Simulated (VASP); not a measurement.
# Sb (Antimony): pressure against volume, fitted and tested on a withheld row

System: Sb (Antimony), 2 Sb in the cell, space group R-3m. From the study “A VASP study of Sb (Antimony) (PBEsol): structure first, properties next”.

Method: PBEsol; plane waves and PAW (Sb) (VASP 6.6.1). Settings shared by all rows: PAW datasets (Sb), PAW release PBE 64, 6×6×6 k-mesh, ENCUT 400 eV, ISMEAR 0, SIGMA 0.05 eV. Spin-orbit coupling is left out, and with elements this heavy it would split and shift bands near the Fermi level. The k-sampling is coarse for a metal, so the Fermi level, pressures and the shape of the cell carry errors. Modes at Γ alone can't show that the crystal is stable at other wave vectors. All values are for a static lattice at zero temperature.

Each row is one run; the cell is scaled evenly and the fractional positions agree within 0.0002.

The table, with one value held back:

```
volume (Å³/atom)  pressure (GPa)
          28.406           4.021
           29.01           2.476
          29.615           1.136
          30.219          -0.029
          30.824          -1.123
          31.428               ?
          32.032          -3.025
```

**Question.** Fit the rows given and predict the pressure at volume = 31.428 Å³/atom.

**Law.** The bulk modulus is B = −dP/d ln V, and it changes with volume, so the pressure is fitted as a parabola in u = ln(V/30.219). In symbols, P = c0 + c1 u + c2 u², with pressure in GPa.

**Fit.** Least squares on 6 rows gives c0 = -0.052143, c1 = -57.8508 and c2 = 121.455.

```
volume (Å³/atom)         u  computed      fit  computed − fit
          28.406  -0.06187     4.021   3.9920          0.0290
           29.01  -0.04083     2.476   2.5124         -0.0364
          29.615  -0.02019     1.136   1.1654         -0.0294
          30.219         0    -0.029  -0.0521          0.0231
          30.824  0.019823    -1.123  -1.1512          0.0282
          32.032  0.058265    -3.025  -3.0105         -0.0145
```

At V = 30.219, where u = 0, the slope gives B = −dP/d ln V = 57.9 GPa. The fit crosses zero pressure at u = -9.0e-4, V = 30.19 Å³/atom.

Shape and fractional positions are held, so this modulus can lie above that of a cell free to relax.

**Prediction.** At volume = 31.428 Å³/atom, u = 0.039228, so the law predicts -2.1346 GPa. The computed value is -2.127 GPa, 0.0076 above the prediction (0.4 % of it). The row lies between fitted rows, so this is an interpolation. The miss is smaller than the rms residual of the fit, 0.0276.

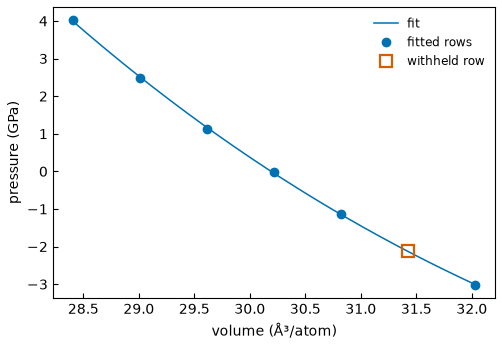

The rows, the fitted law and the withheld row.

Measured cost of this study's runs, whether or not they are used above (VASP, SCF, PBEsol, Sb, 2 atoms, k-mesh 6×6×6, cutoff 400 eV): 4 runs, 3.4 to 3.8 s each, on 2 MPI ranks of Intel Xeon 6975P-C (Granite Rapids), shared host.

[Lines on the potential files, build, host, timing and source positions are cut from VASP's logs without a mark.]

[Logs are printed without paths, hosts, clocks, repeated set-up lines and the standing remarks that a program may print on its own settings, such as how far it seeks lower states.]

[Hosts, paths, dates, database ids (printed as entryN), source tags and the programs' standing remarks are cut or masked in the printed files.]

[A measured line is paired with the nearest computed mode of its activity, which favours agreement.]

[In band tables of VASP the shares of atoms and orbitals are scaled to a sum of 1 inside the atoms' spheres.]
